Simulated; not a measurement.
## Run report: Si12HO24, geometry relaxation (part 1 of 4)

Si12HO24 (defect cell, 37 atoms in the cell), computed with DFT PBE, scalar-relativistic, plane waves, PAW, spin-polarised.

The structure derives from a Materials Project entry. It belongs to a series of runs on one base structure; here: H interstitial, charge +0, atoms relaxed at the host's cell. Figures and captions count atoms from 1; the log counts them from 0 in places.

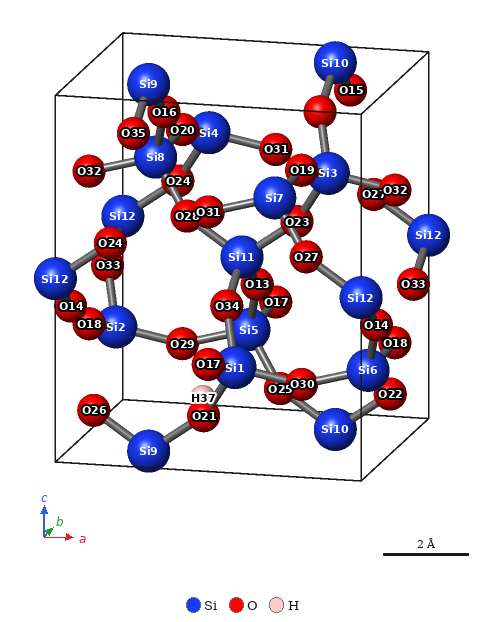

The starting structure (ball-and-stick view of the cell of the calculation, seen slightly off an axis; atoms are numbered from 1 in the order of the input). An atom can appear more than once, as a periodic image.

## Input
```yaml
crystal:
  lattice:
    - [5.1053779268, 0.0, 5.5850467895]
    - [5.1053779268, 0.0, -5.5850467895]
    - [0.0, 8.8427739611, 0.0]
  atoms:
    - { symbol: Si, position: [0.5416666667, 0.2083333333, 0.25] }
    - { symbol: Si, position: [0.0416666667, 0.7083333333, 0.25] }
    - { symbol: Si, position: [0.7916666667, 0.4583333333, 0.75] }
    - { symbol: Si, position: [0.2916666667, 0.9583333333, 0.75] }
    - { symbol: Si, position: [0.4583333333, 0.7916666667, 0.25], spin: 0.143 }
    - { symbol: Si, position: [0.9583333333, 0.2916666667, 0.25] }
    - { symbol: Si, position: [0.7083333333, 0.0416666667, 0.75] }
    - { symbol: Si, position: [0.2083333333, 0.5416666667, 0.75] }
    - { symbol: Si, position: [0.25, 0.25, 0.0], spin: 0.143 }
    - { symbol: Si, position: [0.75, 0.75, 0.0] }
    - { symbol: Si, position: [0.5, 0.5, 0.5] }
    - { symbol: Si, position: [0.0, 0.0, 0.5] }
    - { symbol: O, position: [0.5106518897, 0.6773185564, 0.3959901487] }
    - { symbol: O, position: [0.0106518897, 0.1773185564, 0.3959901487] }
    - { symbol: O, position: [0.7606518897, 0.9273185564, 0.8959901487] }
    - { symbol: O, position: [0.2606518897, 0.4273185564, 0.8959901487], spin: 0.143 }
    - { symbol: O, position: [0.5, 0.0, 0.2919802974] }
    - { symbol: O, position: [0.0, 0.5, 0.2919802974] }
    - { symbol: O, position: [0.75, 0.25, 0.7919802974] }
    - { symbol: O, position: [0.25, 0.75, 0.7919802974] }
    - { symbol: O, position: [0.4273185564, 0.2606518897, 0.1040098513], spin: 0.143 }
    - { symbol: O, position: [0.9273185564, 0.7606518897, 0.1040098513] }
    - { symbol: O, position: [0.6773185564, 0.5106518897, 0.6040098513] }
    - { symbol: O, position: [0.1773185564, 0.0106518897, 0.6040098513] }
    - { symbol: O, position: [0.5726814436, 0.7393481103, 0.1040098513], spin: 0.143 }
    - { symbol: O, position: [0.0726814436, 0.2393481103, 0.1040098513] }
    - { symbol: O, position: [0.8226814436, 0.9893481103, 0.6040098513] }
    - { symbol: O, position: [0.3226814436, 0.4893481103, 0.6040098513] }
    - { symbol: O, position: [0.25, 0.75, 0.2080197026], spin: 0.143 }
    - { symbol: O, position: [0.75, 0.25, 0.2080197026] }
    - { symbol: O, position: [0.5, 0.0, 0.7080197026] }
    - { symbol: O, position: [0.0, 0.5, 0.7080197026] }
    - { symbol: O, position: [0.9893481103, 0.8226814436, 0.3959901487] }
    - { symbol: O, position: [0.4893481103, 0.3226814436, 0.3959901487] }
    - { symbol: O, position: [0.2393481103, 0.0726814436, 0.8959901487] }
    - { symbol: O, position: [0.7393481103, 0.5726814436, 0.8959901487] }
    - { symbol: H, position: [0.3645833333, 0.53125, 0.1041666667], spin: 0.143 }
  host:
    lattice:
      - [5.1053779268, 0.0, 0.0]
      - [-2.5526889634, 4.4213869806, 0.0]
      - [0.0, 0.0, 5.5850467895]
    atoms:
      - { symbol: Si, position: [0.0, 0.5, 0.3333333333] }
      - { symbol: Si, position: [0.5, 0.5, 0.6666666667] }
      - { symbol: Si, position: [0.5, 0.0, 0.0] }
      - { symbol: O, position: [0.5839605948, 0.7919802974, 0.8333333333] }
      - { symbol: O, position: [0.7919802974, 0.5839605948, 0.5] }
      - { symbol: O, position: [0.7919802974, 0.2080197026, 0.1666666667] }
      - { symbol: O, position: [0.4160394052, 0.2080197026, 0.8333333333] }
      - { symbol: O, position: [0.2080197026, 0.4160394052, 0.5] }
      - { symbol: O, position: [0.2080197026, 0.7919802974, 0.1666666667] }
basis:
  ecutwfc: 420
  xc_grid: 2
kpoints:
  mp_grid: { grid: [2, 2, 2], shift: [0.5, 0.5, 0.5] }
hamiltonian:
  xc: pbe
scf:
  occupations: { method: gaussian, width: 0.01 }
output:
  forces: true
  stress: false
  eigenvalues: true
  populations: true
  charged_corrections: { defect_position: [0.36458333, 0.53125, 0.10416667] }
  write_density: true
  write_potential: true
  elf: true
  volumetric_format: npy
magnetization:
  spin_polarized: true
relax:
  adjacent_minimum: "off"
  f_tol: 0.025
  max_steps: 45
```

Run as:
```bash
dft run input.yaml --threads 4 --pin off --max-ram 10240MiB --backend cpu --events-out ev --progress --plain --runs-dir out
```

## Log
```
Engine: dft, aarch64-unknown-linux-gnu
Pseudopotentials: kind: paw
Pseudopotential: Si, paw, valence charge 4, recommended cutoff 420 eV (normal), Si.paw
Pseudopotential: O, paw, valence charge 6, recommended cutoff 420 eV (normal), O.paw
Pseudopotential: H, paw, valence charge 1, recommended cutoff 420 eV (normal), H.paw
Functional definition: PBE
  parameter kappa = 0.804
  parameter beta = 0.06672455060314922
  exchange = pbe_x(kappa = kappa, mu = beta*pi^2/3)
  correlation = pbe_c(beta = beta)
Crystal: 37 atoms, lattice volume = 504.282 Å³
Basis set: ecut = 420 eV, 9827 PW (Γ), exchange–correlation on 108×108×120 points (8 copies of the dense FFT grid, shifted against one another)
Bands: 135, of which v1, the nominal top of the filled ones, is band 97 counted from 1 (96 counted from 0)
Symmetry: 1 space group operations
Space group: P1 (ITA 1), of the structure as read, at distance tolerance 8.0e-5 Å
Magnetic group: BNS 1.1 (UNI 1), of the structure as read, at distance tolerance 8.0e-5 Å
k-points: 4 of 8 (time reversal used)
Non-local potential: Si, projectors of the file, l = 0: 2, l = 1: 2, l = 2: 2
Non-local potential: O, projectors of the file, l = 0: 2, l = 1: 2, l = 2: 1
Non-local potential: H, projectors of the file, l = 0: 2, l = 1: 1
PAW form: soft (Blöchl's): semilocal exchange-correlation on the pseudo side does not see the compensation charge
PAW one-centre angular grid: Si, 110 points (default); XC on 64 Gauss nodes
PAW one-centre angular grid: O, 110 points (default); XC on 64 Gauss nodes
PAW one-centre angular grid: H, 110 points (default); XC on 64 Gauss nodes
Starting moments: Σ|m| = 1.001 μB on 7 of 37 sites
Initial wavefunctions: pseudopotential atomic-orbital guess
Functional: x = pbe(κ = 0.804, μ = 0.2195149727645171), c = pbe(β = 0.06672455060314922)
SCF iter   1: F=—  HF=-21322.040388 eV  |F-HF|=—  |Δ(HF+E_count)|=         —  Δρ=6.32e-2 (↑6.22e-2 ↓6.32e-2)  dr2=7.18e1  dr2_m=3.47e-1  M=1.000 μB ∫|m|=1.040 μB  β_m=0.30  ethr=3.10e-3  ⟨swp⟩=7.1  Hψ=4583  notcnv=0  defer=117
preconditioner: auto → Resta (q_TF=auto, 2.325 Å⁻¹)  ε∞=2.7  [insulator: Δε(μ)=0.488 eV  Ē_g=17.842 eV  σ=0.010 eV  W_gap=1.00  n_scr=108 (ndim 8)  ℏωp=23.0 eV  f_vac=0.022  D(μ)=0.00/eV (n_scr^D=0)  ε∞_Penn≈2.7]
spin=Collinear: Resta preconditioning applied to the charge; magnetization (m = ρ↑ − ρ↓) channel mixes plain (no charge-response kernel on spin).
SCF iter   2: F=—  HF=-21304.587735 eV  |F-HF|=—  |Δ(HF+E_count)|=    1.75e1  Δρ=2.82e-2 (↑2.82e-2 ↓2.82e-2)  dr2=1.46e1  dr2_m=1.83e-1  M=1.000 μB ∫|m|=1.038 μB  β_m=0.30  ethr=3.10e-3  ⟨swp⟩=3.0  Hψ=2086  notcnv=0  defer=268
SCF iter   3: F=—  HF=-21301.562709 eV  |F-HF|=—  |Δ(HF+E_count)|=    3.03e0  Δρ=1.60e-2 (↑1.60e-2 ↓1.53e-2)  dr2=2.00e0  dr2_m=9.37e-2  M=1.000 μB ∫|m|=1.047 μB  β_m=0.30  ethr=3.10e-3  ⟨swp⟩=2.2  Hψ=1780  notcnv=0  defer=268
SCF iter   4: F=—  HF=-21301.607458 eV  |F-HF|=—  |Δ(HF+E_count)|=   4.47e-2  Δρ=3.71e-3 (↑3.39e-3 ↓3.71e-3)  dr2=5.49e-2  dr2_m=4.83e-2  M=1.000 μB ∫|m|=1.041 μB  β_m=0.30  ethr=1.04e-3  ⟨swp⟩=2.5  Hψ=1458  notcnv=0  defer=268
SCF iter   5: F=—  HF=-21301.672671 eV  |F-HF|=—  |Δ(HF+E_count)|=   6.52e-2  Δρ=2.83e-3 (↑2.57e-3 ↓2.83e-3)  dr2=2.08e-2  dr2_m=2.71e-2  M=1.000 μB ∫|m|=1.036 μB  β_m=0.30  ethr=2.84e-5  ⟨swp⟩=3.0  Hψ=1511  notcnv=0  defer=268
SCF iter   6: F=—  HF=-21301.727653 eV  |F-HF|=—  |Δ(HF+E_count)|=   5.50e-2  Δρ=2.01e-3 (↑2.01e-3 ↓1.86e-3)  dr2=8.60e-4  dr2_m=1.70e-2  M=1.000 μB ∫|m|=1.036 μB  β_m=0.30  ethr=1.08e-5  ⟨swp⟩=3.0  Hψ=1472  notcnv=0  defer=268
SCF iter   7: F=—  HF=-21301.744233 eV  |F-HF|=—  |Δ(HF+E_count)|=   1.66e-2  Δρ=1.49e-3 (↑1.49e-3 ↓1.43e-3)  dr2=3.21e-4  dr2_m=9.73e-3  M=1.000 μB ∫|m|=1.037 μB  β_m=0.30  ethr=4.46e-7  ⟨swp⟩=3.0  Hψ=1570  notcnv=0  defer=268
Mixer restart at iter 7: flushing history
spin-set hold released at iteration 7 (site moments contracting): the magnetisation degrees of freedom join the quasi-Newton model from the next iteration; the mixer history was flushed
SCF iter   8: F=—  HF=-21301.755057 eV  |F-HF|=—  |Δ(HF+E_count)|=   1.08e-2  Δρ=1.13e-3 (↑1.13e-3 ↓1.09e-3)  dr2=2.44e-4  dr2_m=5.59e-3  M=1.000 μB ∫|m|=1.037 μB  β_m=0.65  ethr=1.66e-7  ⟨swp⟩=3.0  Hψ=1755  notcnv=0  defer=268
SCF iter   9: F=—  HF=-21301.773130 eV  |F-HF|=—  |Δ(HF+E_count)|=   1.81e-2  Δρ=1.19e-4 (↑1.19e-4 ↓1.09e-4)  dr2=1.77e-4  dr2_m=3.19e-5  M=1.000 μB ∫|m|=1.039 μB  β_m=0.82  ethr=1.27e-7  ⟨swp⟩=4.5  Hψ=2575  notcnv=0  defer=268
SCF iter  10: F=—  HF=-21301.773226 eV  |F-HF|=—  |Δ(HF+E_count)|=   9.57e-5  Δρ=7.47e-5 (↑6.47e-5 ↓7.47e-5)  dr2=7.08e-5  dr2_m=1.01e-6  M=1.000 μB ∫|m|=1.039 μB  β_m=0.73  ethr=9.15e-8  ⟨swp⟩=2.8  Hψ=1691  notcnv=0  defer=268
SCF iter  11: F=—  HF=-21301.773211 eV  |F-HF|=—  |Δ(HF+E_count)|=   1.45e-5  Δρ=2.24e-5 (↑1.40e-5 ↓2.24e-5)  dr2=4.18e-6  dr2_m=2.72e-7  M=1.000 μB ∫|m|=1.038 μB  β_m=0.77  ethr=8.10e-9  ⟨swp⟩=20.2  Hψ=11975  notcnv=0
SCF iter  12: F=-21301.773216 eV  HF=-21301.773215 eV  |F-HF|=6.64e-7  |Δ(HF+E_count)|=   3.93e-6  Δρ=6.29e-6 (↑4.68e-6 ↓6.29e-6)  dr2=4.06e-7  dr2_m=1.97e-8  M=1.000 μB ∫|m|=1.038 μB  ethr=2.16e-9  ⟨swp⟩=12.0  Hψ=8172  notcnv=0
SCF 1 converged in 12 iterations: F = -21301.773216 eV  dr2 = 4.06e-7
  greatest PAW one-centre occupation: 0.864 electrons in one spin orbital (limit 2), on the O atom at site 15 (counted from 0), in its partial waves of l = 0
relax step   1: F+E_penalty+E_count = -21301.77321578 eV  Δ(F+E_penalty+E_count) = +0.000e0 eV  max|allowed force component| = 5.189e-1 eV/Å  Δτ_max = 0.0000 Å  (12 SCF iters, dr2 threshold 1.56e-5 eV, accepted)
Initial density: handed on by an earlier stage of this run
Starting moments: Σ|m| = 1.001 μB on 7 of 37 sites; this step starts from the density that it was given
Initial wavefunctions: those handed on with the density
iter 1 solved again at ethr=1.45e-5 eV; its pass at ethr=3.10e-3 eV (dr2=2.79e-2 eV) is discarded
SCF iter   1: F=—  HF=-21301.710425 eV  |F-HF|=—  |Δ(HF+E_count)|=         —  Δρ=4.23e-3 (↑4.23e-3 ↓2.98e-3)  dr2=2.88e-2  dr2_m=5.23e-2  M=1.000 μB ∫|m|=1.040 μB  β_m=0.30  ethr=1.45e-5  ⟨swp⟩=3.0  Hψ=3623  notcnv=0  defer=268
preconditioner: auto → Resta (q_TF=auto, 2.325 Å⁻¹)  ε∞=2.9  [insulator: Δε(μ)=3.159 eV  Ē_g=16.637 eV  σ=0.010 eV  W_gap=1.00  n_scr=108 (ndim 8)  ℏωp=23.0 eV  f_vac=0.185  D(μ)=0.00/eV (n_scr^D=0)  ε∞_Penn≈2.9]
spin=Collinear: Resta preconditioning applied to the charge; magnetization (m = ρ↑ − ρ↓) channel mixes plain (no charge-response kernel on spin).
SCF iter   2: F=—  HF=-21301.766240 eV  |F-HF|=—  |Δ(HF+E_count)|=   5.58e-2  Δρ=3.16e-3 (↑3.16e-3 ↓2.08e-3)  dr2=1.54e-2  dr2_m=2.78e-2  M=1.000 μB ∫|m|=1.039 μB  β_m=0.65  ethr=1.45e-5  ⟨swp⟩=3.0  Hψ=1264  notcnv=0  defer=268
SCF iter   3: F=—  HF=-21301.855647 eV  |F-HF|=—  |Δ(HF+E_count)|=   8.94e-2  Δρ=2.91e-4 (↑2.91e-4 ↓2.43e-4)  dr2=9.58e-4  dr2_m=4.83e-5  M=1.000 μB ∫|m|=1.039 μB  β_m=0.64  ethr=7.98e-6  ⟨swp⟩=4.0  Hψ=1788  notcnv=0  defer=268
SCF iter   4: F=—  HF=-21301.853816 eV  |F-HF|=—  |Δ(HF+E_count)|=   1.83e-3  Δρ=1.02e-4 (↑9.08e-5 ↓1.02e-4)  dr2=1.63e-4  dr2_m=8.32e-6  M=1.000 μB ∫|m|=1.039 μB  β_m=0.70  ethr=4.96e-7  ⟨swp⟩=2.0  Hψ=1605  notcnv=0  defer=268
SCF iter   5: F=—  HF=-21301.853894 eV  |F-HF|=—  |Δ(HF+E_count)|=   7.84e-5  Δρ=4.61e-5 (↑3.63e-5 ↓4.61e-5)  dr2=3.54e-5  dr2_m=9.93e-7  M=1.000 μB ∫|m|=1.039 μB  β_m=0.77  ethr=8.45e-8  ⟨swp⟩=2.0  Hψ=1297  notcnv=0  defer=268
SCF iter   6: F=-21301.853934 eV  HF=-21301.853930 eV  |F-HF|=3.74e-6  |Δ(HF+E_count)|=   3.59e-5  Δρ=1.94e-5 (↑1.94e-5 ↓1.93e-5)  dr2=6.19e-6  dr2_m=1.61e-7  M=1.000 μB ∫|m|=1.039 μB  ethr=8.72e-9  ⟨swp⟩=21.5  Hψ=10740  notcnv=0
SCF 2 converged in 6 iterations: F = -21301.853934 eV  dr2 = 6.19e-6
  Residual-converged pass: ⟨swp⟩=1.0  Hψ=1112  notcnv=0  max |occ|·‖R‖ = 6.9e-9 eV (tolerance 1.0e-8 eV)  dr2=6.19e-6  dr2_m=1.61e-7  dr2_onsite=3.26e-7  max |Δocc| = 0.0e0
  greatest PAW one-centre occupation: 0.864 electrons in one spin orbital (limit 2), on the O atom at site 28 (counted from 0), in its partial waves of l = 0
relax step   2: F+E_penalty+E_count = -21301.85393413 eV  Δ(F+E_penalty+E_count) = -8.072e-2 eV  max|allowed force component| = 4.412e-1 eV/Å  Δτ_max = 0.1950 Å  (6 SCF iters, dr2 threshold 1.68e-5 eV, accepted)
[... from here on the SCF iterations and repeated set-up lines of each step are left out, up to the last step ...]
SCF 3 converged in 6 iterations: F = -21301.923354 eV  dr2 = 8.00e-6
relax step   3: F+E_penalty+E_count = -21301.92335406 eV  Δ(F+E_penalty+E_count) = -6.942e-2 eV  max|allowed force component| = 2.499e-1 eV/Å  Δτ_max = 0.1955 Å  (6 SCF iters, dr2 threshold 1.22e-5 eV, accepted)
SCF 4 converged in 7 iterations: F = -21301.966379 eV  dr2 = 1.69e-6
relax step   4: F+E_penalty+E_count = -21301.96637940 eV  Δ(F+E_penalty+E_count) = -4.303e-2 eV  max|allowed force component| = 1.271e-1 eV/Å  Δτ_max = 0.1942 Å  (7 SCF iters, dr2 threshold 2.00e-5 eV, accepted)
SCF 5 converged in 8 iterations: F = -21301.987109 eV  dr2 = 3.54e-8
relax step   5: F+E_penalty+E_count = -21301.98710910 eV  Δ(F+E_penalty+E_count) = -2.073e-2 eV  max|allowed force component| = 8.750e-2 eV/Å  Δτ_max = 0.2000 Å  (8 SCF iters, dr2 threshold 4.17e-6 eV, accepted)
SCF 6 converged in 8 iterations: F = -21301.989246 eV  dr2 = 3.00e-8
relax step   6: F+E_penalty+E_count = -21301.98924567 eV  Δ(F+E_penalty+E_count) = -2.137e-3 eV  max|allowed force component| = 1.312e-1 eV/Å  Δτ_max = 0.1835 Å  (8 SCF iters, dr2 threshold 1.98e-6 eV, accepted)
SCF 7 converged in 7 iterations: F = -21302.012024 eV  dr2 = 2.53e-6
relax step   7: F+E_penalty+E_count = -21302.01202435 eV  Δ(F+E_penalty+E_count) = -2.278e-2 eV  max|allowed force component| = 4.365e-2 eV/Å  Δτ_max = 0.2000 Å  (7 SCF iters, dr2 threshold 8.17e-6 eV, accepted)
SCF 8 converged in 9 iterations: F = -21302.039180 eV  dr2 = 1.65e-8
relax step   8: F+E_penalty+E_count = -21302.03917990 eV  Δ(F+E_penalty+E_count) = -2.716e-2 eV  max|allowed force component| = 2.162e-2 eV/Å  Δτ_max = 0.1060 Å  (9 SCF iters, accepted)
SCF 9 converged in 9 iterations: F = -21301.955837 eV  dr2 = 4.20e-8
relax step   9: F+E_penalty+E_count = -21301.95583726 eV  Δ(F+E_penalty+E_count) = +8.334e-2 eV  max|allowed force component| = 1.672e-1 eV/Å  Δτ_max = 0.1954 Å  (9 SCF iters, rejected (line search))
SCF 10 converged in 9 iterations: F = -21302.043415 eV  dr2 = 5.14e-8
relax step  10: F+E_penalty+E_count = -21302.04341517 eV  Δ(F+E_penalty+E_count) = -4.235e-3 eV  max|allowed force component| = 2.214e-2 eV/Å  Δτ_max = 0.0287 Å  (9 SCF iters, accepted)
SCF 11 converged in 8 iterations: F = -21302.043921 eV  dr2 = 1.64e-8
relax step  11: F+E_penalty+E_count = -21302.04392142 eV  Δ(F+E_penalty+E_count) = -5.063e-4 eV  max|allowed force component| = 5.560e-2 eV/Å  Δτ_max = 0.0387 Å  (8 SCF iters, accepted)
SCF 12 converged in 6 iterations: F = -21302.045265 eV  dr2 = 3.68e-7
relax step  12: F+E_penalty+E_count = -21302.04526512 eV  Δ(F+E_penalty+E_count) = -1.344e-3 eV  max|allowed force component| = 1.056e-2 eV/Å  Δτ_max = 0.0151 Å  (6 SCF iters, dr2 threshold 3.09e-6 eV, accepted)
iter 1 solved again at ethr=1.91e-10 eV; its pass at ethr=3.10e-3 eV (dr2=3.68e-7 eV) is discarded
SCF iter   1: F=—  HF=-21302.045265 eV  |F-HF|=—  |Δ(HF+E_count)|=         —  Δρ=5.41e-6 (↑5.22e-6 ↓5.41e-6)  dr2=3.68e-7  dr2_m=5.57e-9  M=1.000 μB ∫|m|=1.040 μB  β_m=0.30  ethr=1.91e-10  ⟨swp⟩=1.0  Hψ=2560  notcnv=0
preconditioner: auto → Resta (q_TF=auto, 2.325 Å⁻¹)  ε∞=2.9  [insulator: Δε(μ)=3.638 eV  Ē_g=16.564 eV  σ=0.010 eV  W_gap=1.00  n_scr=108 (ndim 8)  ℏωp=23.0 eV  f_vac=0.177  D(μ)=0.00/eV (n_scr^D=0)  ε∞_Penn≈2.9]
spin=Collinear: Resta preconditioning applied to the charge; magnetization (m = ρ↑ − ρ↓) channel mixes plain (no charge-response kernel on spin).
SCF iter   2: F=—  HF=-21302.045265 eV  |F-HF|=—  |Δ(HF+E_count)|=   4.39e-9  Δρ=3.42e-6 (↑3.28e-6 ↓3.42e-6)  dr2=1.62e-7  dr2_m=3.67e-9  M=1.000 μB ∫|m|=1.040 μB  β_m=0.55  ethr=1.91e-10  ⟨swp⟩=1.8  Hψ=818  notcnv=0
SCF iter   3: F=-21302.045265 eV  HF=-21302.045265 eV  |F-HF|=1.52e-8  |Δ(HF+E_count)|=   6.17e-8  Δρ=8.29e-7 (↑8.08e-7 ↓8.29e-7)  dr2=1.45e-8  dr2_m=7.17e-10  M=1.000 μB ∫|m|=1.040 μB  ethr=5.18e-11  ⟨swp⟩=9.4  Hψ=6621  notcnv=0
SCF 13 converged in 3 iterations: F = -21302.045265 eV  dr2 = 1.45e-8
relax step  13: F+E_penalty+E_count = -21302.04526525 eV  Δ(F+E_penalty+E_count) = -1.266e-7 eV  max|allowed force component| = 1.056e-2 eV/Å  Δτ_max = 0.0000 Å  (3 SCF iters, accepted)
```

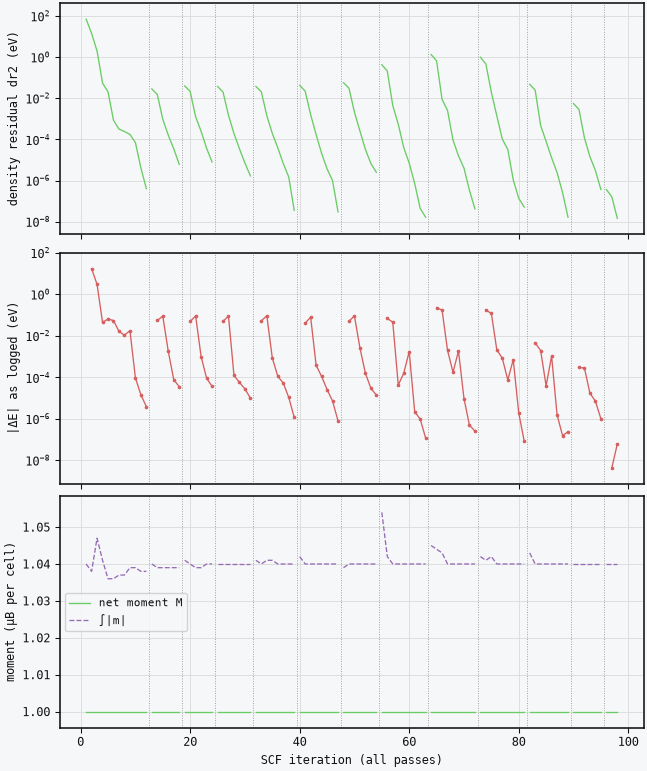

Convergence of the self-consistent field: density residual dr2, size of the energy change and magnetic moment against the SCF iteration. The dotted lines part the SCF passes of the relaxation: geometry steps, rejected trials and re-solves on a re-selected basis. The 13 passes take 3 to 12 iterations each, 98 in all. The net moment stays at 1.0 μB per cell.

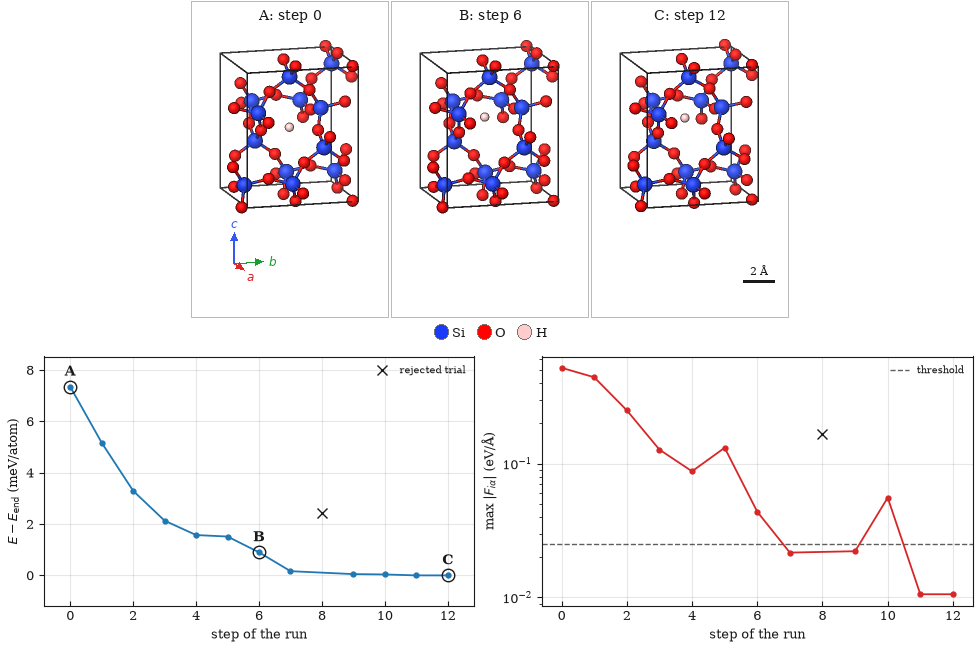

Frames of the relaxation (ball-and-stick view of the cell of the calculation (origin shifted), with bonded neighbours outside it, seen slightly off an axis) above the curves, on which the letters mark them (the first geometry is step 0 here and step 1 in the log).

Time and hardware: the PBE relaxation behind this (37 atoms in its input) took 7.2 min (wall time) on 4 threads of Arm Neoverse V1, with a peak memory of 1.7 GiB. The machine was shared, so the time is rough. The program was a development build.
